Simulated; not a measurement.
# KMnF3: parallel and opposed starts

Wanted: the moments of KMnF3 and the energy of each order that was tried.

Calculated with an electronic-structure code; PBE with U = 4 eV on Mn d; plane-wave spin-polarised DFT, collinear, PAW, self-consistent single point; PAW set soft_1.

## Step 1: The starting structure

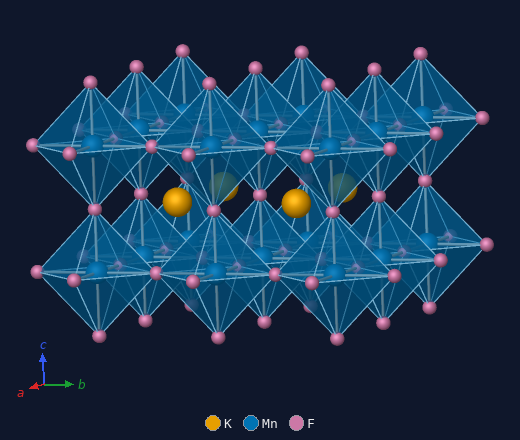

Start, viewed slightly off an axis; potassium orange, manganese blue, fluorine pink. 2×2×1 cells are drawn. Some periodic images of atoms are drawn too.

## Step 2: Order 1, typed as ferro +

The first start has every moment pointing the same way.

input.yaml reads:

```yaml
crystal:
  lattice:
    - [4.1893, 0.0, 0.0]
    - [0.0, 4.1893, 0.0]
    - [0.0, 0.0, 4.1893]
  atoms:
    - { symbol: K, position: [0.5, 0.5, 0.5] }
    - { symbol: Mn, position: [0.0, 0.0, 0.0], spin: 4.5 }
    - { symbol: F, position: [0.5, 0.0, 0.0] }
    - { symbol: F, position: [0.0, 0.5, 0.0] }
    - { symbol: F, position: [0.0, 0.0, 0.5] }
magnetization:
  spin_polarized: true
kpoints:
  mp_grid: { grid: [6, 6, 6] }
hamiltonian:
  xc: pbe
  hubbard:
    sites: [{ species: Mn, l: d, u_eff: 4.0 }]
    projectors: ortho-atomic
  pseudopotentials: { kind: paw, paw: { folder: soft_1 } }
scf:
  occupations: { method: fermi_dirac, width: 0.05 }
checkpoint:
  write: ground.run
  compress: false
  write_wavefunctions: false
  write_every: 100000
```

The run is started by

```
$ dft run input.yaml --threads 4 --pin off --max-ram 8192MiB --backend cpu --events-out ev --progress --plain --runs-dir out
```

Numbers of over 12 decimals in the logs are rounded to 6 here.

Log:

```text
Engine: dft, x86_64-unknown-linux-gnu
Pseudopotentials: kind: paw
Pseudopotential: K, paw, valence charge 9, recommended cutoff 420 eV (normal), soft_1/K.paw
Pseudopotential: Mn, paw, valence charge 15, recommended cutoff 420 eV (normal), soft_1/Mn.paw
Pseudopotential: F, paw, valence charge 7, recommended cutoff 420 eV (normal), soft_1/F.paw
Functional definition: PBE
  parameter kappa = 0.804
  parameter beta = 0.066725
  exchange = pbe_x(kappa = kappa, mu = beta*pi^2/3)
  correlation = pbe_c(beta = beta)
Crystal: 5 atoms, lattice volume = 73.523 Å³
Basis set: ecut = 420 eV, 1419 PW (Γ)
Bands: 30, of which v1, the nominal top of the filled ones, is band 23 counted from 1 (22 counted from 0)
Symmetry: 48 space group operations
Space group: Pm-3m (ITA 221), of the structure as read, at distance tolerance 4.2e-5 Å
Magnetic group: BNS 221.92 (UNI 1594), of the structure as read, at distance tolerance 4.2e-5 Å
k-points: 20 of 216
Non-local potential: K, projectors of the file, l = 0: 3, l = 1: 2, l = 2: 2
Non-local potential: Mn, projectors of the file, l = 0: 3, l = 1: 2, l = 2: 3, l = 3: 1
Non-local potential: F, projectors of the file, l = 0: 2, l = 1: 2, l = 2: 1
PAW form: soft (Blöchl's): semilocal exchange-correlation on the pseudo side does not see the compensation charge
PAW one-centre angular grid: K, 110 points (default); XC on 64 Gauss nodes
PAW one-centre angular grid: Mn, 590 points (default); XC on 64 Gauss nodes
PAW one-centre angular grid: F, 110 points (default); XC on 64 Gauss nodes
Initial density: superposition of atomic densities (chi_scale 0.1, normalization cell, long waves kept (reshape's long-wave potential 0.00 eV rms))
Starting moments: Σ|m| = 4.5 μB on 1 of 5 sites
Initial wavefunctions: pseudopotential atomic-orbital guess
Functional: x = pbe(κ = 0.804, μ = 0.219515), c = pbe(β = 0.066725)
SCF iter   1: F=—  HF=-7879.556871 eV  |F-HF|=—  |Δ(HF+E_count)|=         —  Δρ=4.06e-1 (↑1.64e-1 ↓4.06e-1)  dr2=2.23e2  dr2_m=1.29e1  M=2.283 μB ∫|m|=2.283 μB  β_m=0.30  ethr=3.10e-3  ⟨swp⟩=6.1  Hψ=5032  notcnv=0
preconditioner: auto → Kerker (q_TF=auto, 2.514 Å⁻¹)  [metal: Δε(μ)=0.022 eV  Ē_g=13.147 eV  σ=0.050 eV  W_gap=0.11  n_scr=18 (ndim 8)  ℏωp=25.6 eV  f_vac=0.013  D(μ)=10.41/eV (n_scr^D=170)]
spin=Collinear: Kerker preconditioning applied to the charge; magnetization (m = ρ↑ − ρ↓) channel mixes plain (no charge-response kernel on spin).
SCF iter   2: F=—  HF=-7866.180845 eV  |F-HF|=—  |Δ(HF+E_count)|=    1.34e1  Δρ=9.35e-2 (↑5.67e-2 ↓9.35e-2)  dr2=5.02e0  dr2_m=1.85e0  M=5.000 μB ∫|m|=5.000 μB  β_m=1.00  ethr=3.10e-3  ⟨swp⟩=3.9  Hψ=3436  notcnv=0  defer=43
preconditioner: auto → Resta (q_TF=auto, 2.514 Å⁻¹)  ε∞=3.8  [insulator: Δε(μ)=1.011 eV  Ē_g=15.360 eV  σ=0.050 eV  W_gap=1.00  n_scr=18 (ndim 8)  ℏωp=25.6 eV  f_vac=0.006  D(μ)=0.00/eV (n_scr^D=0)  ε∞_Penn≈3.8]
spin=Collinear: Resta preconditioning applied to the charge; magnetization (m = ρ↑ − ρ↓) channel mixes plain (no charge-response kernel on spin).
SCF iter   3: F=—  HF=-7864.802766 eV  |F-HF|=—  |Δ(HF+E_count)|=    1.38e0  Δρ=3.27e-2 (↑2.71e-2 ↓3.27e-2)  dr2=1.56e0  dr2_m=2.70e-2  M=5.000 μB ∫|m|=5.006 μB  β_m=1.00  ethr=3.10e-3  ⟨swp⟩=2.5  Hψ=2727  notcnv=0  defer=66
SCF iter   4: F=—  HF=-7865.107900 eV  |F-HF|=—  |Δ(HF+E_count)|=   3.05e-1  Δρ=1.69e-2 (↑1.69e-2 ↓9.37e-3)  dr2=2.97e-1  dr2_m=3.81e-2  M=5.000 μB ∫|m|=5.005 μB  β_m=0.30  ethr=3.10e-3  ⟨swp⟩=2.5  Hψ=2690  notcnv=0  defer=83
Mixer restart at iter 4: flushing history
spin-set hold released at iteration 4 (site moments contracting): the magnetisation degrees of freedom join the quasi-Newton model from the next iteration; the mixer history was flushed
SCF iter   5: F=—  HF=-7865.321406 eV  |F-HF|=—  |Δ(HF+E_count)|=   2.14e-1  Δρ=7.31e-3 (↑7.31e-3 ↓5.15e-3)  dr2=8.38e-2  dr2_m=1.11e-2  M=5.000 μB ∫|m|=5.006 μB  β_m=0.53  ethr=6.60e-4  ⟨swp⟩=2.5  Hψ=2305  notcnv=0  defer=82
SCF iter   6: F=—  HF=-7865.611476 eV  |F-HF|=—  |Δ(HF+E_count)|=   2.90e-1  Δρ=3.26e-3 (↑3.26e-3 ↓2.64e-3)  dr2=2.01e-2  dr2_m=1.39e-3  M=5.000 μB ∫|m|=5.005 μB  β_m=0.58  ethr=1.86e-4  ⟨swp⟩=3.0  Hψ=2399  notcnv=0  defer=82
SCF iter   7: F=—  HF=-7865.625602 eV  |F-HF|=—  |Δ(HF+E_count)|=   1.41e-2  Δρ=9.46e-4 (↑8.28e-4 ↓9.46e-4)  dr2=2.86e-3  dr2_m=8.09e-5  M=5.000 μB ∫|m|=5.004 μB  β_m=0.78  ethr=4.47e-5  ⟨swp⟩=2.4  Hψ=2254  notcnv=0  defer=82
SCF iter   8: F=—  HF=-7865.626021 eV  |F-HF|=—  |Δ(HF+E_count)|=   4.19e-4  Δρ=4.90e-4 (↑4.90e-4 ↓4.09e-4)  dr2=4.61e-4  dr2_m=7.88e-6  M=5.000 μB ∫|m|=5.004 μB  β_m=0.74  ethr=6.36e-6  ⟨swp⟩=2.1  Hψ=1888  notcnv=0  defer=82
SCF iter   9: F=—  HF=-7865.625995 eV  |F-HF|=—  |Δ(HF+E_count)|=   2.67e-5  Δρ=1.28e-4 (↑1.28e-4 ↓1.12e-4)  dr2=4.16e-5  dr2_m=2.86e-7  M=5.000 μB ∫|m|=5.004 μB  β_m=0.87  ethr=1.02e-6  ⟨swp⟩=2.2  Hψ=1906  notcnv=0  defer=82
SCF iter  10: F=—  HF=-7865.626004 eV  |F-HF|=—  |Δ(HF+E_count)|=   9.59e-6  Δρ=1.50e-5 (↑1.43e-5 ↓1.50e-5)  dr2=2.49e-7  dr2_m=7.34e-8  M=5.000 μB ∫|m|=5.004 μB  β_m=0.94  ethr=9.24e-8  ⟨swp⟩=2.2  Hψ=1819  notcnv=0  defer=82
iter 11 met the thresholds in force, and the SCF goes on: an eigenvalue changes by 0.68 meV, over its tolerance of 0.50 meV (output.eigenvalues, Limitations)
SCF iter  11: F=-7865.626005 eV  HF=-7865.626005 eV  |F-HF|=1.98e-8  |Δ(HF+E_count)|=   3.62e-7  Δρ=6.23e-6 (↑6.23e-6 ↓3.07e-6)  dr2=3.18e-8  dr2_m=3.57e-9  M=5.000 μB ∫|m|=5.004 μB  β_m=0.97  ethr=2.22e-10  ⟨swp⟩=9.0  Hψ=4306  notcnv=0
iter 12 met the thresholds in force, and the SCF goes on: an eigenvalue changes by 0.06 meV, over its tolerance of 0.05 meV (output.eigenvalues, Limitations)
SCF iter  12: F=-7865.626005 eV  HF=-7865.626005 eV  |F-HF|=1.23e-9  |Δ(HF+E_count)|=   2.70e-8  Δρ=6.31e-7 (↑6.31e-7 ↓5.60e-7)  dr2=8.55e-10  dr2_m=3.08e-11  M=5.000 μB ∫|m|=5.004 μB  β_m=1.00  ethr=7.07e-11  ⟨swp⟩=1.0  Hψ=3240  notcnv=0
Mixer restart at iter 12: flushing history
SCF iter  13: F=-7865.626005 eV  HF=-7865.626005 eV  |F-HF|=3.90e-10  |Δ(HF+E_count)|=   1.65e-9  Δρ=5.37e-7 (↑5.37e-7 ↓3.67e-7)  dr2=4.23e-10  dr2_m=1.60e-11  M=5.000 μB ∫|m|=5.004 μB  ethr=1.90e-12  ⟨swp⟩=1.0  Hψ=3351  notcnv=0
SCF 1 converged in 13 iterations: F = -7865.626005 eV  dr2 = 4.23e-10
  greatest PAW one-centre occupation: 1.001 electrons in one spin orbital (limit 2), on the Mn atom at site 1 (counted from 0), in its partial waves of l = 1
SCF converged after 13 iterations
an eigenvalue changed by more than its tolerance at an iteration that met the thresholds in force, so the SCF went on 2 times, its first undamped step at iteration 12: the last check found none over its tolerance
Magnetization: 5.0000 μB (25.0000 up, 20.0000 down)
Absolute magnetization: 5.0040 μB (∫|ρ↑−ρ↓|, with the PAW one-centre terms)
Spin contamination: 0.0038 ħ² per cell (⟨S²⟩ above its minimum at these occupations)
Per-site moments (μB) at R_I (Å): [(0.000746688, 1.221942), (4.219276, 0.864043), (0.054961, 0.864043), (0.054961, 0.864043), (0.054961, 0.864043)]
Free energy (F): -7865.626005 eV
Harris-Foulkes:  -7865.626005 eV  (|F-HF|=3.90e-10)
Internal energy: -7865.626005 eV  (E = F + TS)
E sigma→0 (E₀):  -7865.626005 eV
Fermi energy:    7.458402 eV
--- Per-component energies (eV) ---
  E_band       = -532.482151
  E_kinetic    = 1161.434808
  E_local      = -5198.309794  (includes V_loc(G=0)·N_el)
  E_nonlocal   = 747.183036
  E_hartree    = 1987.199069
  E_xc         = -473.596907
  E_vxc        = -598.343360  (∫ρ·V_xc dr)
  E_hubbard    = 0.447185  (on-site DFT+U / exact-exchange correction)
  E_vhub       = -9.524441  (the Hubbard potential's part of the band-sum identity)
  E_paw        = -2732.296238  (= ΣΔE_a)
  E_vpaw       = -609.322226  (= ΣTr[D̂ρ^β])
  E_aug_tail   = 0.002135  (compensation charges beyond the density's cutoff)
  E_ewald      = -3357.689299
  E_smearing   = -0.000000  (= −TS)
  E_closure    = -0.000000  (closes the sum)
  Σ components = -7865.626005   (vs F -7865.626005, Δ=0.00e0)
Occupation matrices written to <dir>
```

It took 1.4 s on 4 threads of AMD EPYC 9R05 (Zen 5), shared host; peak memory 0.45 GiB.

Site moment by atom:

```csv
atom,site moment (μB)
K1,0.00
Mn2,4.22
F3,0.05
F4,0.05
F5,0.05
```

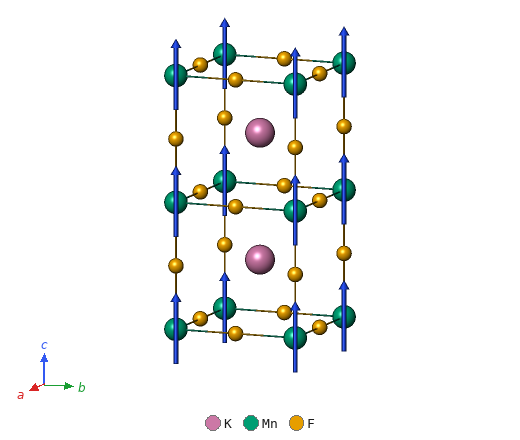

Site moment as arrows, the longest 4.22 μB. Up and down stand for the sign. Arrows give size and sign along the axis of quantisation, drawn up and down the page. 1×1×2 cells are drawn. Some periodic images of atoms are drawn too.

The run ends ferromagnetic, with moments up to 4.22 μB.

## Step 3: Start 2: antiferro q=(0,1/2,1/2) +−

Wavevectors q are in fractions of the reciprocal vectors of the first cell as typed.

Opposed moments come next; the k mesh has the same density, so that energies compare.

The shells start from the occupation matrices of the lowest run so far, in the hope that the orders share one orbital state.

The cell is doubled to 10 atoms to hold this order.

input.yaml reads:

```yaml
crystal:
  lattice:
    - [4.1893, 0.0, 0.0]
    - [0.0, 8.3786, 0.0]
    - [0.0, 4.1893, 4.1893]
  atoms:
    - { symbol: K, position: [0.5, 0.0, 0.5] }
    - { symbol: K, position: [0.5, 0.5, 0.5] }
    - { symbol: Mn, position: [0.0, 0.0, 0.0], spin: 4.5 }
    - { symbol: Mn, position: [0.0, 0.5, 0.0], spin: -4.5 }
    - { symbol: F, position: [0.5, 0.0, 0.0] }
    - { symbol: F, position: [0.5, 0.5, 0.0] }
    - { symbol: F, position: [0.0, 0.25, 0.0] }
    - { symbol: F, position: [0.0, 0.75, 0.0] }
    - { symbol: F, position: [0.0, 0.75, 0.5] }
    - { symbol: F, position: [0.0, 0.25, 0.5] }
magnetization:
  spin_polarized: true
kpoints:
  mp_grid: { grid: [6, 3, 6] }
hamiltonian:
  xc: pbe
  hubbard:
    occupation_matrices:
      a1_more:
        matrix:
          - [0.9948, 0.0, 0.0, 0.0, 0.0]
          - [0.0, 0.998, 0.0, 0.0, 0.0]
          - [0.0, 0.0, 0.998, 0.0, 0.0]
          - [0.0, 0.0, 0.0, 0.9948, 0.0]
          - [0.0, 0.0, 0.0, 0.0, 0.998]
      a1_less:
        matrix:
          - [0.0723, 0.0, 0.0, 0.0, 0.0]
          - [0.0, 0.026, 0.0, 0.0, 0.0]
          - [0.0, 0.0, 0.026, 0.0, 0.0]
          - [0.0, 0.0, 0.0, 0.0723, 0.0]
          - [0.0, 0.0, 0.0, 0.0, 0.026]
    sites:
      - { site: 2, l: d, u_eff: 4.0, starting_ns: [{ spin: up, occupation_matrix: a1_more }, { spin: down, occupation_matrix: a1_less }] }
      - { site: 3, l: d, u_eff: 4.0, starting_ns: [{ spin: up, occupation_matrix: a1_less }, { spin: down, occupation_matrix: a1_more }] }
    projectors: ortho-atomic
  pseudopotentials: { kind: paw, paw: { folder: soft_1 } }
scf:
  occupations: { method: fermi_dirac, width: 0.05 }
  lower_state_search: "off"
checkpoint:
  write: ground.run
  compress: false
  write_wavefunctions: false
  write_every: 100000
output:
  write_density: true
  write_potential: true
  elf: true
  volumetric_format: npy
```

Log:

```text
[...]
Crystal: 10 atoms, lattice volume = 147.046 Å³
Basis set: ecut = 420 eV, 2871 PW (Γ)
Bands: 60, of which v1, the nominal top of the filled ones, is band 45 counted from 1 (44 counted from 0)
Symmetry: 16 space group operations
[...]
k-points: 24 of 108
[...]
Starting moments: Σ|m| = 9 μB on 2 of 10 sites
Starting magnetic order: antiferromagnet; a translation exchanges its spin sublattices: spin-degenerate at every k-point
[...]
SCF iter   1: F=—  HF=-15759.102775 eV  |F-HF|=—  |Δ(HF+E_count)|=         —  Δρ=3.02e-1 (↑3.02e-1 ↓3.02e-1)  dr2=4.31e2  dr2_m=2.31e1  M=0.000 μB ∫|m|=3.501 μB  β_m=0.30  ethr=3.10e-3  ⟨swp⟩=7.5  Hψ=5796  notcnv=0  defer=23
[...]
SCF iter  13: F=-15731.296281 eV  HF=-15731.296281 eV  |F-HF|=1.45e-9  |Δ(HF+E_count)|=   2.02e-8  Δρ=4.79e-7 (↑4.79e-7 ↓4.79e-7)  dr2=1.00e-9  dr2_m=8.98e-12  M=0.000 μB ∫|m|=9.761 μB  ethr=3.13e-11  ⟨swp⟩=1.1  Hψ=3488  notcnv=0
SCF 1 converged in 13 iterations: F = -15731.296281 eV  dr2 = 1.00e-9
[...]
SCF converged after 13 iterations
[...]
Magnetization: 0.0000 μB (45.0000 up, 45.0000 down)
Absolute magnetization: 9.7655 μB (∫|ρ↑−ρ↓|, with the PAW one-centre terms)
[...]
Per-site moments (μB) at R_I (Å): [(2.546473991664217e-16, 1.221942), (-2.546473991664217e-16, 1.221942), (4.204382, 0.864043), (-4.204382, 0.864043), (0.052201, 0.864043), (-0.052201, 0.864043), (-3.1450181857280296e-16, 0.864043), (7.375968221277754e-16, 0.864043), (9.767940259844925e-17, 0.864043), (-9.767940259844937e-17, 0.864043)]
Free energy (F): -15731.296281 eV
[...]
Internal energy: -15731.296281 eV  (E = F + TS)
E sigma→0 (E₀):  -15731.296281 eV
Fermi energy:    7.353092 eV
[...]
--- Specified on-site occupations, and those of the state reported ---
  electrons in the specified blocks: 10.4124 specified, 10.4351 found
  site 2 (l=d) ↓: largest change of an orbital's occupation 0.0066; electrons 0.2226 specified, 0.2329 found; spectral distance 0.0070
  site 3 (l=d) ↑: largest change of an orbital's occupation 0.0066; electrons 0.2226 specified, 0.2329 found; spectral distance 0.0070
[...]
--- Band table (eV; the first three rows and the last of 48) ---
  k-point 0 ↑: bands = [... 41 lower, 3.1760, 3.2608, 3.5900, 4.8027, 8.9959, 10.8853, 10.8853, 11.0441, ... 11 higher]
  k-point 1 ↑: bands = [... 41 lower, 3.2286, 3.3845, 3.6376, 4.8255, 9.4357, 10.8933, 10.8991, 11.0612, ... 11 higher]
  k-point 2 ↑: bands = [... 41 lower, 3.2382, 3.5663, 3.6732, 4.6926, 10.4082, 10.9213, 10.9272, 11.1035, ... 11 higher]
  k-point 23 ↓: bands = [... 41 lower, 3.7127, 3.7446, 4.8026, 5.5897, 11.0780, 11.2565, 11.2958, 11.6889, ... 11 higher]
Occupation matrices written to <dir>
```

It took 1.9 s on 4 threads; peak memory 0.83 GiB.

Site moment by atom:

```csv
atom,site moment (μB)
K1,0.00
K2,0.00
Mn3,4.20
Mn4,-4.20
F5,0.05
F6,-0.05
F7,0.00
F8,0.00
F9,0.00
F10,0.00
```

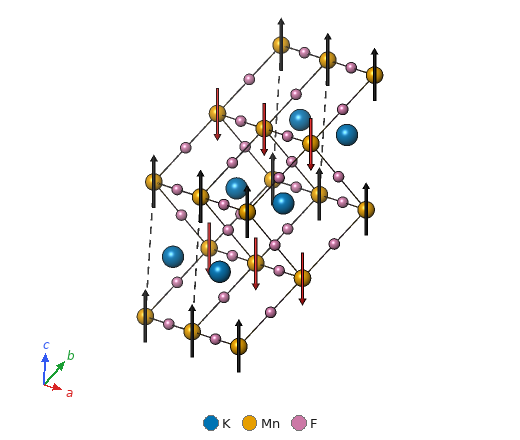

Site moment as arrows, the longest 4.20 μB. Up and down stand for the sign. Arrows give size and sign along the axis of quantisation, drawn up and down the page. The two directions have two colours. 2×1×1 cells are drawn. Some periodic images of atoms are drawn too.

The run ends antiferromagnetic, with moments up to 4.20 μB, 4.43 meV an atom below the first run in free energy.

## Step 4: Start 3: antiferro q=(1/2,1/2,1/2) +−

The density is converged from the given moments; the state reached depends on that start.

To compare like with like, the orbital state of the lowest run so far is carried over.

The cell is doubled to 10 atoms to hold this order.

This run holds the same structure in another cell (a 4.189 → 8.379 Å, b 8.379 → 5.925 Å, α 45.0 → 60.0°, β 90.0 → 45.0°, γ 90.0 → 45.0°).

input.yaml reads:

```yaml
crystal:
  lattice:
    - [8.3786, 0.0, 0.0]
    - [4.1893, 4.1893, 0.0]
    - [4.1893, 0.0, 4.1893]
  atoms:
    - { symbol: K, position: [0.75, 0.5, 0.5] }
    - { symbol: K, position: [0.25, 0.5, 0.5] }
    - { symbol: Mn, position: [0.0, 0.0, 0.0], spin: 4.5 }
    - { symbol: Mn, position: [0.5, 0.0, 0.0], spin: -4.5 }
    - { symbol: F, position: [0.25, 0.0, 0.0] }
    - { symbol: F, position: [0.75, 0.0, 0.0] }
    - { symbol: F, position: [0.75, 0.5, 0.0] }
    - { symbol: F, position: [0.25, 0.5, 0.0] }
    - { symbol: F, position: [0.75, 0.0, 0.5] }
    - { symbol: F, position: [0.25, 0.0, 0.5] }
magnetization:
  spin_polarized: true
kpoints:
  mp_grid: { grid: [3, 6, 6] }
hamiltonian:
  xc: pbe
  hubbard:
    occupation_matrices:
      a1_more:
        matrix:
          - [0.9939, 0.0, 0.0, -0.0002, 0.0]
          - [0.0, 0.998, 0.0, 0.0, 0.0]
          - [0.0, 0.0, 0.998, 0.0, 0.0]
          - [-0.0002, 0.0, 0.0, 0.9942, 0.0]
          - [0.0, 0.0, 0.0, 0.0, 0.998]
      a1_less:
        matrix:
          - [0.0778, 0.0, 0.0, 0.002, 0.0]
          - [0.0, 0.0264, 0.0, 0.0, 0.0]
          - [0.0, 0.0, 0.0268, 0.0, 0.0]
          - [0.002, 0.0, 0.0, 0.0755, 0.0]
          - [0.0, 0.0, 0.0, 0.0, 0.0264]
    sites:
      - { site: 2, l: d, u_eff: 4.0, starting_ns: [{ spin: up, occupation_matrix: a1_more }, { spin: down, occupation_matrix: a1_less }] }
      - { site: 3, l: d, u_eff: 4.0, starting_ns: [{ spin: up, occupation_matrix: a1_less }, { spin: down, occupation_matrix: a1_more }] }
    projectors: ortho-atomic
  pseudopotentials: { kind: paw, paw: { folder: soft_1 } }
scf:
  occupations: { method: fermi_dirac, width: 0.05 }
  lower_state_search: "off"
checkpoint:
  write: ground.run
  compress: false
  write_wavefunctions: false
  write_every: 100000
```

Log:

```text
[...]
Free energy (F): -15731.315684 eV
[...]
Internal energy: -15731.315684 eV  (E = F + TS)
E sigma→0 (E₀):  -15731.315684 eV
Fermi energy:    7.060189 eV
[...]
--- Specified on-site occupations, and those of the state reported ---
  electrons in the specified blocks: 10.4300 specified, 10.4429 found
[...]
Occupation matrices written to <dir>
[key lines of the parts left out:]
SCF converged after 12 iterations
Magnetization: 0.0000 μB (45.0000 up, 45.0000 down)
```

The job ended after 2.2 s (4 threads; peak memory 0.89 GiB; 8 s of CPU time).

Site moment by atom:

```
atom  site moment (μB)
  K1              0.00
  K2              0.00
 Mn3              4.20
 Mn4             -4.20
  F5              0.00
  F6              0.00
  F7              0.00
  F8              0.00
  F9              0.00
 F10              0.00
```

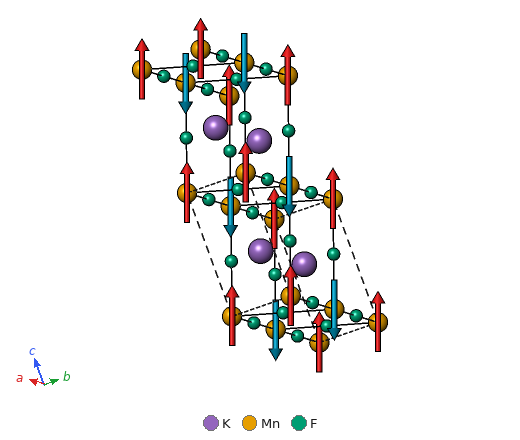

Site moment as arrows, the longest 4.20 μB. Up and down stand for the sign. Arrows give size and sign along the axis of quantisation, drawn up and down the page. The two directions have two colours. 1×1×2 cells are drawn. Some periodic images of atoms are drawn too.

The run ends antiferromagnetic, with moments up to 4.20 μB, 6.37 meV an atom below the first run in free energy.

[end of part 1 of 2]

[Logs and program files are shortened in this print: banners, set-up blocks, solver, clock and traceback lines can be left out without a mark of their own.]

[Logs are printed without paths, hosts, clocks, repeated set-up lines and the standing remarks that a program may print on its own settings, such as how far it seeks lower states.]

[Hosts, paths, dates, database ids (printed as entryN), source tags and the programs' standing remarks are cut or masked in the printed files.]

[Where a cell is said to come from a database of computed structures, the database is the Materials Project.]
